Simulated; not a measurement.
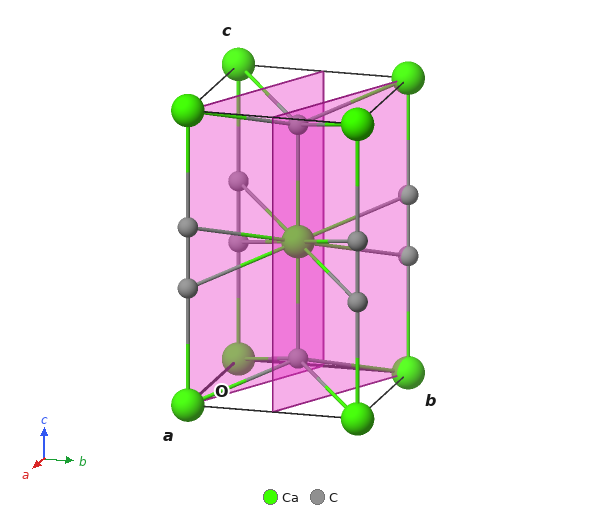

Every member of one family of equally spaced planes, hx + ky + lz = a whole number, that cuts the unit cell is shaded (one member passes through the origin O, touching the cell only at an edge or corner). Crystal: CaC₂, the end point of a relaxation (final pressure about 22 GPa) with DFT PBEsol, scalar-relativistic, plane waves, PAW. Symmetry computed with spglib at a tolerance of 0.002 Å; standard conventional cell.

a = 3.491 Å, b = 3.491 Å, c = 6.033 Å, α = 90.00°, β = 90.00°, γ = 90.00°.

**Index the planes.**

(1 2 0); the opposite sign names the same planes. The member next to the origin meets the axes a at 1, b at 1/2, c never.

**What is the spacing?**

d = 1.561 Å.

**Which atoms of the cell lie in these planes (within 0.03 Å)?**

1 of the 2 Ca, 2 of the 4 C.

**The space group is No. 139, I4/mmm. How many reflections hkl are equivalent to this one (itself included), and does it occur?**

8 reflections are equivalent in the Laue class 4/mmm. The reflection is systematically absent, by the centring.

Timing: the PBEsol cell relaxation behind this (3 atoms in its input) took 39 s of wall time on one thread (processor not recorded). The program was a development build.
